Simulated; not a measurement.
## C (Fd-3m, 2 atoms in the cell): optical mode 2 T2g, moving along [001] against strain, fitted and tested on a withheld row

System: C (Fd-3m, 2 atoms in the cell), 2 C in the cell. From the study “C (Fd-3m, 2 atoms in the cell): modes against uniaxial strain along [110]”.

Method: DFT PBE, scalar-relativistic, plane waves, PAW; PAW set soft_1. Settings shared by all rows: cutoff 420 eV, 12×12×12 k-mesh. These are harmonic frequencies at zero temperature: anharmonic shifts, linewidths and thermal expansion are left out. Only the zone centre was solved, so an instability at another wavevector cannot show here.

Optical modes are counted from below at rest and tracked from member to member by their patterns, and modes that stay within 0.3 cm⁻¹ of each other stand once; labels, where given, are those at rest; the edges not held and the atoms are relaxed in each cell.

The table, with one value held back:

```
strain (%)  optical mode 2 T2g, moving along [001] (cm⁻¹)
        -4                                              ?
        -3                                        1315.38
        -2                                        1306.31
        -1                                        1297.54
         0                                        1289.06
         1                                        1280.86
         2                                        1272.88
         3                                        1265.17
         4                                        1257.63
```

Choose a law, fit it, and give the withheld optical mode 2 T2g, moving along [001] (strain = -4 %).

**Law.** A mode that keeps its pattern shifts smoothly with strain, linearly at first; a cubic holds the slope and its change. In symbols, ω = c0 + c1 x + c2 x² + c3 x³, x in %, with optical mode 2 T2g, moving along [001] in cm⁻¹.

**Fit.** Least squares on 8 rows gives c0 = 1289.06, c1 = -8.3402, c2 = 0.13415 and c3 = -0.0033586.

```
strain (%)  computed       fit  computed − fit
        -3   1315.38  1315.379           0.001
        -2   1306.31  1306.304           0.006
        -1   1297.54  1297.538           0.002
         0   1289.06  1289.060           0.000
         1   1280.86  1280.851           0.009
         2   1272.88  1272.889          -0.009
         3   1265.17  1265.156           0.014
         4   1257.63  1257.631          -0.001
```

At zero strain the mode shifts by -8.34 cm⁻¹, or -0.647 %, for each percent of strain.

**Prediction.** At strain = -4 % the law predicts 1324.782 cm⁻¹. The computed value is 1324.76 cm⁻¹, 0.022 below the prediction (under 0.1 % of it). The row lies beyond the fitted rows, so this is an extrapolation. The miss is 3.1 times the rms residual of the fit, 0.007.

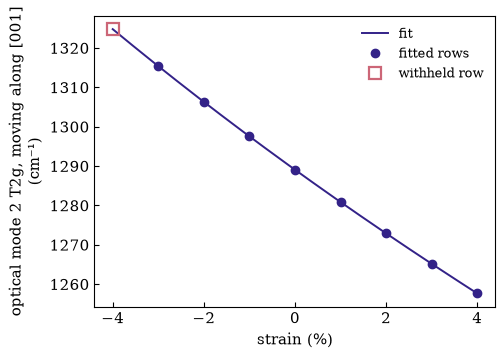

The rows, the fitted law and the withheld row.

Measured cost of this study's runs, whether or not they are used above (PBE, C, 2 atoms, k-mesh 12×12×12, cutoff 420 eV), all on 4 threads of Intel Xeon at 2.50GHz (Skylake/Cascade Lake), shared host:

| run | runs | wall time |
| --- | --- | --- |
| cell relaxation | 10 | 2.1 to 12 s each |
| DFPT phonons | 9 | 6.9 to 14 s each |

[Logs are printed without paths, hosts, clocks, repeated set-up lines and the standing remarks that a program may print on its own settings, such as how far it seeks lower states.]

[Hosts, paths, dates, database ids (printed as entryN), source tags and the programs' standing remarks are cut or masked in the printed files.]
